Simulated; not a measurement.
## Geometry relaxation of Si$_{2}$H$_{6}$F$_{2}$ (part 1 of 2)

The run: geometry relaxation of Si$_{2}$H$_{6}$F$_{2}$. Method and program: RKS PBE0-D4/def2-SVP.

The input holds or restrains some coordinates. Figures and captions count atoms from 1; the log counts them from 0 in places.

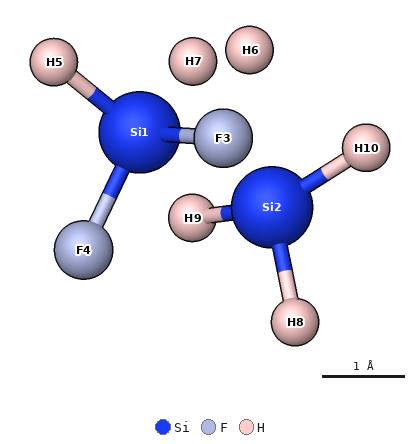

The starting structure (ball-and-stick view, seen at a tilt; atoms are numbered from 1 in the order of the input).

### Key numbers

| quantity | value |
| --- | --- |
| outcome | converged under the restraints of the input |
| total energy | −21265.1403 eV |
| mean-field energy | −21264.9786 eV |
| dispersion energy | −0.1617 eV |
| SCF solution under orbital rotations | stable |
| largest force (length of the vector) at the end, held atoms and coordinates included | 2.443 eV/Å |
| dipole moment | 2.67 D |
| hardware | 4 threads of Arm Neoverse V1, 23 GiB of memory available, shared host |
| wall time | 30 s (CPU time 1.7 min) |
| peak memory | 0.2 GiB |

### The input
```yaml
crystal:
  periodic: [false, false, false]
  atoms:
    - {symbol: Si, position_ang: [-0.894400, 0.903600, 0.110600]}
    - {symbol: Si, position_ang: [0.714100, -1.041400, -0.284900]}
    - {symbol: F, position_ang: [-1.858900, 0.105400, 1.117600]}
    - {symbol: F, position_ang: [-1.641700, 0.588000, -1.279200]}
    - {symbol: H, position_ang: [-1.267700, 2.290900, 0.320800]}
    - {symbol: H, position_ang: [1.971800, 0.308600, 0.686100]}
    - {symbol: H, position_ang: [0.833000, 0.832400, 0.579600]}
    - {symbol: H, position_ang: [-0.071700, -2.096600, -0.993900]}
    - {symbol: H, position_ang: [1.457300, -0.393600, -1.342500]}
    - {symbol: H, position_ang: [0.758100, -1.497400, 1.085700]}
basis:
  gaussian: {orbitals: def2-SVP}
hamiltonian: {xc: pbe0, dispersion: d4}
relax: {f_tol: 0.04, max_steps: 150, escape_saddle: false, constraints: [{distance: [0, 6]}, {distance: [1, 5]}, {distance: [0, 1]}, {distance: [5, 6]}]}
```

Launch command:
```bash
dft run in.yaml --threads 4 --pin off --events-out ev --progress --plain --max-ram 9574MiB
```

### Log
```
Functional definition: PBE0
  name "PBE0"
  cite "Adamo & Barone, J. Chem. Phys. 110, 6158 (1999) doi:10.1063/1.478522"
  cite "Perdew, Burke & Ernzerhof, Phys. Rev. Lett. 77, 3865 (1996) doi:10.1103/PhysRevLett.77.3865"
  parent pbe
  parameter a = 0.25
  parameter kappa = 0.804
  parameter beta = 0.06672455060314922
  exchange = (1 - a)*pbe_x(kappa = kappa, mu = beta*pi^2/3) + a*exact_x
  correlation = pbe_c(beta = beta)
951 factors; integrals over basis functions are off by at most 5.9e-4 eV
mean field evaluation 1: about -21261.2592 eV, gradient 4.0e1 eV
mean field evaluation 2: about -21257.8438 eV, gradient 6.2e1 eV
mean field evaluation 4: about -21263.7902 eV, gradient 1.1e0 eV
mean field evaluation 8: about -21263.7983 eV, gradient 1.7e-2 eV
mean field -21263.79825773 eV, -781.4301728513 hartree, gradient 1.4e-5 eV, S^2 0.000000; 0 other end points of the search recorded, 0 dependent functions left out
the calculation of the forces begins
reference -21263.79828424 eV, -781.4301738257 hartree; 26, 26 occupied and 68, 68 virtual orbitals, 951 factors
relax step   1: F+E_penalty+E_count = -21263.97439045 eV  Δ(F+E_penalty+E_count) = +0.000e0 eV  max|allowed force component| = 1.216e0 eV/Å  Δτ_max = 0.0000 Å  (24 SCF iters, accepted)
  distance Si 0 - H 6 held at 1.791352 Å   reaction = -1.6557e0 eV/Å
  distance Si 1 - H 5 held at 2.084982 Å   reaction = -5.6970e-1 eV/Å
  distance Si 0 - Si 1 held at 2.554744 Å   reaction = +1.7155e0 eV/Å
  distance H 5 - H 6 held at 1.258004 Å   reaction = +1.8355e0 eV/Å
these checks for a lower state are left out or cut short: starts, cluster_reference, orbital_swaps, neighbouring_geometries, increment
951 factors; integrals over basis functions are off by at most 7.4e-4 eV
mean field evaluation 16: about -21263.9788 eV, gradient 9.1e0 eV
mean field -21264.25387550 eV, -781.4469164955 hartree, gradient 2.6e-5 eV, S^2 0.000000; 0 other end points of the search recorded, 0 dependent functions left out
[... from here on the field's lines of each further geometry are left out, up to the last ...]
relax step   2: F+E_penalty+E_count = -21264.42494655 eV  Δ(F+E_penalty+E_count) = -4.506e-1 eV  max|allowed force component| = 5.800e-1 eV/Å  Δτ_max = 0.1968 Å  (27 SCF iters, accepted)
relax step   3: F+E_penalty+E_count = -21264.59929574 eV  Δ(F+E_penalty+E_count) = -1.743e-1 eV  max|allowed force component| = 8.385e-1 eV/Å  Δτ_max = 0.1917 Å  (28 SCF iters, accepted)
relax step   4: F+E_penalty+E_count = -21264.66941867 eV  Δ(F+E_penalty+E_count) = -7.012e-2 eV  max|allowed force component| = 3.191e-1 eV/Å  Δτ_max = 0.1999 Å  (28 SCF iters, accepted)
relax step   5: F+E_penalty+E_count = -21264.68574357 eV  Δ(F+E_penalty+E_count) = -1.632e-2 eV  max|allowed force component| = 3.540e-1 eV/Å  Δτ_max = 0.1526 Å  (28 SCF iters, accepted)
relax step   6: F+E_penalty+E_count = -21264.70765050 eV  Δ(F+E_penalty+E_count) = -2.191e-2 eV  max|allowed force component| = 1.841e-1 eV/Å  Δτ_max = 0.2000 Å  (29 SCF iters, accepted)
relax step   7: F+E_penalty+E_count = -21264.73943842 eV  Δ(F+E_penalty+E_count) = -3.179e-2 eV  max|allowed force component| = 2.292e-1 eV/Å  Δτ_max = 0.0938 Å  (24 SCF iters, accepted)
relax step   8: F+E_penalty+E_count = -21264.74853166 eV  Δ(F+E_penalty+E_count) = -9.093e-3 eV  max|allowed force component| = 2.551e-1 eV/Å  Δτ_max = 0.0481 Å  (25 SCF iters, accepted)
relax step   9: F+E_penalty+E_count = -21264.76894918 eV  Δ(F+E_penalty+E_count) = -2.042e-2 eV  max|allowed force component| = 4.787e-1 eV/Å  Δτ_max = 0.1917 Å  (28 SCF iters, accepted)
relax step  10: F+E_penalty+E_count = -21264.77988349 eV  Δ(F+E_penalty+E_count) = -1.093e-2 eV  max|allowed force component| = 3.453e-1 eV/Å  Δτ_max = 0.0509 Å  (25 SCF iters, accepted)
relax step  11: F+E_penalty+E_count = -21264.78705342 eV  Δ(F+E_penalty+E_count) = -7.170e-3 eV  max|allowed force component| = 8.526e-2 eV/Å  Δτ_max = 0.0449 Å  (25 SCF iters, accepted)
relax step  12: F+E_penalty+E_count = -21264.78801981 eV  Δ(F+E_penalty+E_count) = -9.664e-4 eV  max|allowed force component| = 1.333e-1 eV/Å  Δτ_max = 0.0355 Å  (25 SCF iters, accepted)
relax step  13: F+E_penalty+E_count = -21264.79055499 eV  Δ(F+E_penalty+E_count) = -2.535e-3 eV  max|allowed force component| = 5.821e-2 eV/Å  Δτ_max = 0.0398 Å  (25 SCF iters, accepted)
relax step  14: F+E_penalty+E_count = -21264.79324347 eV  Δ(F+E_penalty+E_count) = -2.688e-3 eV  max|allowed force component| = 5.931e-2 eV/Å  Δτ_max = 0.0427 Å  (28 SCF iters, accepted)
relax step  15: F+E_penalty+E_count = -21264.80170531 eV  Δ(F+E_penalty+E_count) = -8.462e-3 eV  max|allowed force component| = 7.022e-1 eV/Å  Δτ_max = 0.2140 Å  (28 SCF iters, accepted)
relax step  16: F+E_penalty+E_count = -21264.81594036 eV  Δ(F+E_penalty+E_count) = -1.424e-2 eV  max|allowed force component| = 7.604e-1 eV/Å  Δτ_max = 0.0827 Å  (28 SCF iters, accepted)
relax step  17: F+E_penalty+E_count = -21264.83769771 eV  Δ(F+E_penalty+E_count) = -2.176e-2 eV  max|allowed force component| = 8.747e-1 eV/Å  Δτ_max = 0.0991 Å  (28 SCF iters, accepted)
relax step  18: F+E_penalty+E_count = -21264.87509314 eV  Δ(F+E_penalty+E_count) = -3.740e-2 eV  max|allowed force component| = 8.406e-1 eV/Å  Δτ_max = 0.0862 Å  (28 SCF iters, accepted)
relax step  19: F+E_penalty+E_count = -21264.92065416 eV  Δ(F+E_penalty+E_count) = -4.556e-2 eV  max|allowed force component| = 1.138e0 eV/Å  Δτ_max = 0.1674 Å  (28 SCF iters, accepted)
relax step  20: F+E_penalty+E_count = -21265.00541149 eV  Δ(F+E_penalty+E_count) = -8.476e-2 eV  max|allowed force component| = 6.514e-1 eV/Å  Δτ_max = 0.1953 Å  (27 SCF iters, accepted)
relax step  21: F+E_penalty+E_count = -21265.04484660 eV  Δ(F+E_penalty+E_count) = -3.944e-2 eV  max|allowed force component| = 4.270e-1 eV/Å  Δτ_max = 0.1180 Å  (27 SCF iters, accepted)
relax step  22: F+E_penalty+E_count = -21265.07110302 eV  Δ(F+E_penalty+E_count) = -2.626e-2 eV  max|allowed force component| = 4.928e-1 eV/Å  Δτ_max = 0.1409 Å  (27 SCF iters, accepted)
relax step  23: F+E_penalty+E_count = -21265.11193661 eV  Δ(F+E_penalty+E_count) = -4.083e-2 eV  max|allowed force component| = 3.457e-1 eV/Å  Δτ_max = 0.1801 Å  (27 SCF iters, accepted)
relax step  24: F+E_penalty+E_count = -21265.13398491 eV  Δ(F+E_penalty+E_count) = -2.205e-2 eV  max|allowed force component| = 1.233e-1 eV/Å  Δτ_max = 0.0690 Å  (25 SCF iters, accepted)
relax step  25: F+E_penalty+E_count = -21265.13893886 eV  Δ(F+E_penalty+E_count) = -4.954e-3 eV  max|allowed force component| = 7.243e-2 eV/Å  Δτ_max = 0.0412 Å  (27 SCF iters, accepted)
relax step  26: F+E_penalty+E_count = -21265.14005985 eV  Δ(F+E_penalty+E_count) = -1.121e-3 eV  max|allowed force component| = 4.851e-2 eV/Å  Δτ_max = 0.0258 Å  (28 SCF iters, accepted)
the calculation of the forces begins
reference -21264.97862165 eV, -781.4735504253 hartree; 26, 26 occupied and 68, 68 virtual orbitals, 951 factors
relax step  27: F+E_penalty+E_count = -21265.14027870 eV  Δ(F+E_penalty+E_count) = -2.188e-4 eV  max|allowed force component| = 2.026e-2 eV/Å  Δτ_max = 0.0159 Å  (28 SCF iters, accepted)
  distance Si 0 - H 6 held at 1.791352 Å   reaction = -6.2846e-1 eV/Å
  distance Si 1 - H 5 held at 2.084982 Å   reaction = +8.5980e-2 eV/Å
  distance Si 0 - Si 1 held at 2.554744 Å   reaction = +6.8362e-1 eV/Å
  distance H 5 - H 6 held at 1.258004 Å   reaction = +2.5184e0 eV/Å
951 factors; integrals over basis functions are off by at most 5.0e-4 eV
mean field evaluation 192: about -21264.9784 eV, gradient 3.0e-1 eV
```

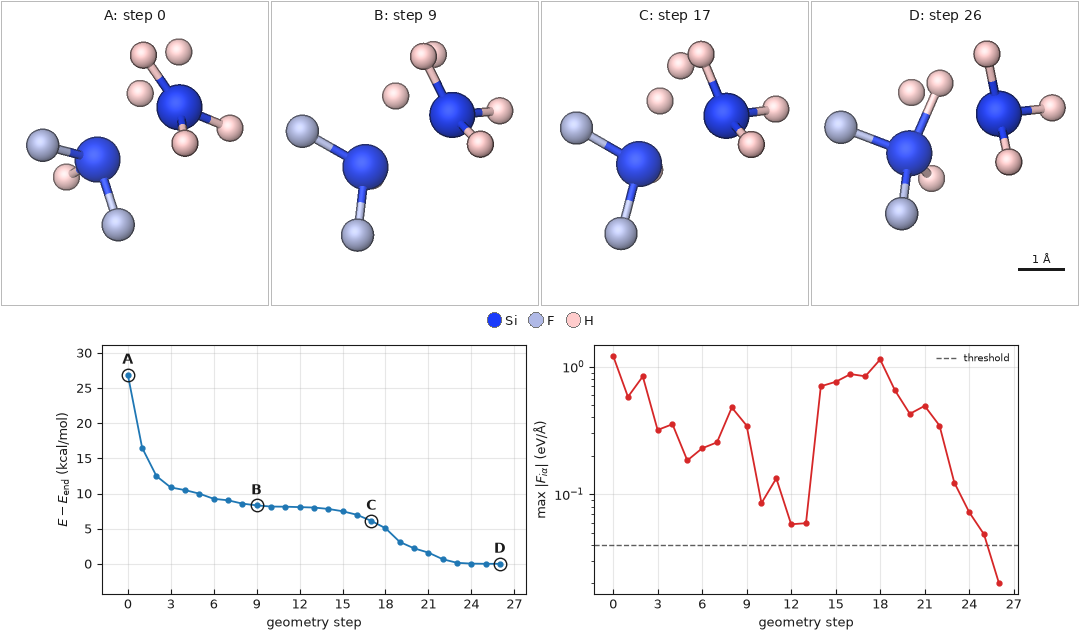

Frames of the restrained relaxation (ball-and-stick view, seen at a tilt) above the curves, on which the letters mark them (the first geometry is step 0 here and step 1 in the log).

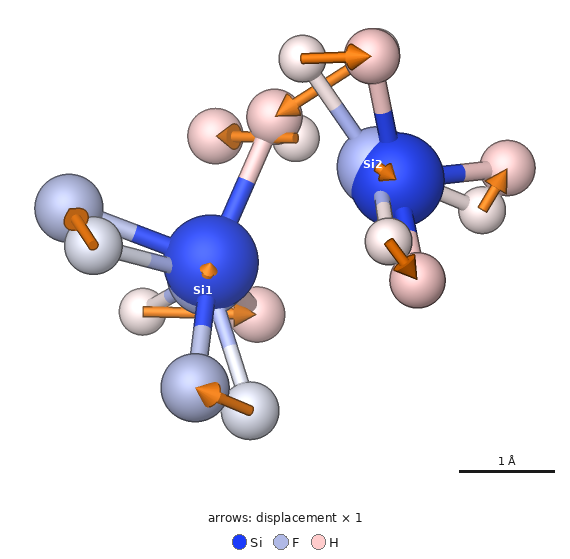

Start (faint) and end (solid) with the displacements as orange arrows, at true length (ball-and-stick view, seen at a tilt). The two geometries are laid on each other by the best rigid fit. The atom that moves furthest after the best rigid fit is H6 (1.31 Å). Largest moves by element: H 1.31 Å, F 0.83 Å, Si 0.27 Å. Among the contacts that change: Si1–H6 2.983 → 1.688 Å, Si2–H10 1.445 → 1.493 Å, Si1–H5 1.452 → 1.481 Å, Si1–F4 1.609 → 1.637 Å. New bonds form: Si1–H6 (2.98 → 1.69 Å). Among the angles that change: H9–Si2–H10 145.0° → 109.5°, F3–Si1–H5 103.3° → 123.5°, H8–Si2–H9 103.9° → 111.5°. The energy falls by 26.9 kcal/mol in 26 geometry steps. Largest force component left free by the constraints: 1.2 eV/Å at the start, 0.02 eV/Å at the end. (Atoms are counted from 1 in the order of the input.)

```
mean field -21264.97859580 eV, -781.4735494756 hartree, gradient 5.3e-6 eV, S^2 0.000000; 1 other end points of the search recorded, 0 dependent functions left out
the calculation of the forces begins
reference -21264.97862165 eV, -781.4735504253 hartree; 26, 26 occupied and 68, 68 virtual orbitals, 951 factors
Total energy: -21265.14030454 eV, -781.4794921620 hartree
Atom 0 at    -0.827492     0.744835     0.142389 Å, force     0.033866    -0.806303    -0.539084 eV/Å
Atom 1 at     0.776563    -1.138986    -0.493964 Å, force    -0.419349     0.559229     0.227387 eV/Å
Atom 2 at    -1.677267     0.709204     1.526315 Å, force    -0.020260     0.007663     0.004980 eV/Å
Atom 3 at    -2.013980     0.166868    -0.825467 Å, force    -0.006822     0.010050    -0.003779 eV/Å
Atom 4 at    -0.419010     1.997669    -0.533229 Å, force    -0.014283    -0.008073    -0.000687 eV/Å
Atom 5 at     0.630271     0.389879     0.916114 Å, force    -0.555080     2.324003     0.506789 eV/Å
Atom 6 at     0.347484     1.581189     1.204878 Å, force     0.987300    -2.093206    -0.198178 eV/Å
Atom 7 at     0.015606    -1.928393    -1.503593 Å, force    -0.002456     0.002337     0.000352 eV/Å
Atom 8 at     1.996947    -0.518268    -1.091079 Å, force     0.000370     0.000491     0.001341 eV/Å
Atom 9 at     1.170779    -2.004096     0.657537 Å, force    -0.003286     0.003808     0.000879 eV/Å
Dipole moment:     0.551914    -0.031838    -0.054308 e Å
```

### Trajectory as extended XYZ (Å, eV, eV/Å), 27 frames, from step=1 to step=27
```
10
Properties=species:S:1:pos:R:3:forces:R:3 step=1 energy=-21263.97439
Si   -0.8944    0.9036    0.1106   -1.0996  -1.6478  -0.5801
Si    0.7141   -1.0414   -0.2849   -1.5641   0.9613  -0.2024
F    -1.8589    0.1054    1.1176   -0.2142  -0.2590   1.1114
F    -1.6417    0.5880   -1.2792   -0.1244   0.1380  -1.2158
H    -1.2677    2.2909    0.3208    0.6823   0.9229   0.2875
H     1.9718    0.3086    0.6861   -1.5349   1.1210   0.0569
H     0.8330    0.8324    0.5796    2.8152  -1.4090   0.1655
H    -0.0717   -2.0966   -0.9939    0.0666  -0.4100  -0.1678
H     1.4573   -0.3936   -1.3425    0.6596   0.5021  -0.2646
H     0.7581   -1.4974    1.0857    0.3134   0.0803   0.8093
10
Properties=species:S:1:pos:R:3:forces:R:3 step=2 energy=-21264.42495
Si   -0.9747    0.8401    0.0953   -1.3298  -0.6867  -0.5843
Si    0.7200   -1.0305   -0.2990   -1.2231   0.6615   0.0231
F    -1.9670    0.1416    1.1736    0.2719   0.0915   0.2762
F    -1.7720    0.6389   -1.3117    0.2261   0.1728  -0.1164
H    -1.0789    2.3218    0.3572    0.5800  -0.3912   0.0201
H     1.9556    0.3227    0.6955   -2.0677   0.9518  -0.2171
H     0.7650    0.6722    0.4878    2.9878  -0.4609   0.6579
H     0.0116   -2.1598   -1.0085    0.1128  -0.1508  -0.0699
H     1.5301   -0.3325   -1.3117    0.2594  -0.0149  -0.1043
H     0.8102   -1.4146    1.1213    0.1826  -0.1731   0.1146
10
Properties=species:S:1:pos:R:3:forces:R:3 step=3 energy=-21264.59930
Si   -1.0497    0.7959    0.0697   -1.0408  -0.3000  -0.5340
Si    0.7135   -1.0169   -0.2935   -1.2394   0.3021  -0.1679
F    -2.0320    0.1799    1.2163    0.3955   0.2094  -0.1822
F    -1.8916    0.6978   -1.3324    0.3473   0.1416   0.4249
H    -0.8903    2.2918    0.3741    0.1094  -0.8385  -0.1609
H     1.8901    0.3883    0.7007   -2.3927   1.0966  -0.2381
H     0.6941    0.7021    0.4690    3.5335  -0.6477   0.8212
H     0.0836   -2.1944   -1.0208    0.0347   0.0248   0.0113
H     1.6014   -0.3705   -1.2972    0.0840  -0.0375   0.1117
H     0.8810   -1.4741    1.1141    0.1685   0.0493  -0.0861
10
Properties=species:S:1:pos:R:3:forces:R:3 step=4 energy=-21264.66942
Si   -1.1111    0.8005    0.0071    0.0864  -1.2178  -0.2788
Si    0.6682   -1.0058   -0.3065   -1.2431   0.2777  -0.4997
F    -1.9322    0.2189    1.2697   -0.1539   0.0996   0.0302
F    -2.0446    0.7476   -1.3064   -0.1583   0.0058  -0.0896
H    -0.8025    2.2160    0.2677    0.0770   0.2387  -0.0011
H     1.7941    0.3802    0.7699   -2.6023   1.5011  -0.2710
H     0.6125    0.7053    0.4859    4.0180  -0.7379   1.1137
H     0.0556   -2.1587   -1.0714   -0.0432  -0.0892  -0.0608
H     1.7256   -0.4194   -1.1484    0.1177   0.1076  -0.2621
H     1.0344   -1.4847    1.0322   -0.0982  -0.1857   0.3191
10
Properties=species:S:1:pos:R:3:forces:R:3 step=5 energy=-21264.68574
Si   -1.1153    0.7445    0.0375   -0.3802  -0.6760  -0.2514
Si    0.7121   -1.0027   -0.3295   -1.4937   0.0917  -0.0910
F    -2.0437    0.3172    1.3044    0.3198  -0.0054  -0.3540
F    -2.0347    0.7213   -1.2938   -0.0530  -0.1003   0.0154
H    -0.7407    2.1635    0.2470    0.0490   0.1014   0.0188
H     1.8034    0.3958    0.7661   -2.7498   1.3752  -0.1672
H     0.6030    0.6980    0.5415    4.2024  -0.7220   0.8675
H     0.0910   -2.1603   -1.0902    0.0699  -0.0061  -0.0441
H     1.7261   -0.3892   -1.2259   -0.0131   0.0899   0.0248
H     0.9987   -1.4882    1.0426    0.0487  -0.1484  -0.0187
10
Properties=species:S:1:pos:R:3:forces:R:3 step=6 energy=-21264.70765
Si   -1.0943    0.7588   -0.0063    0.1653  -1.0621  -0.6097
Si    0.6900   -1.0354   -0.3582   -1.6956   0.5762  -0.3070
F    -1.8479    0.3026    1.3423   -0.1483   0.0602   0.1622
F    -2.1667    0.6683   -1.2160    0.0087   0.0258   0.0409
H    -0.6929    2.1797    0.1276   -0.1117   0.1746  -0.0554
H     1.7524    0.3272    0.8087   -2.7581   1.7762  -0.1803
H     0.6038    0.7781    0.5640    4.1231  -1.2293   1.0376
H     0.1665   -2.1853   -1.1913    0.1527  -0.0659   0.0143
H     1.7393   -0.3185   -1.1194    0.1463  -0.0716  -0.0853
H     0.8496   -1.4757    1.0485    0.1177  -0.1841  -0.0173
```
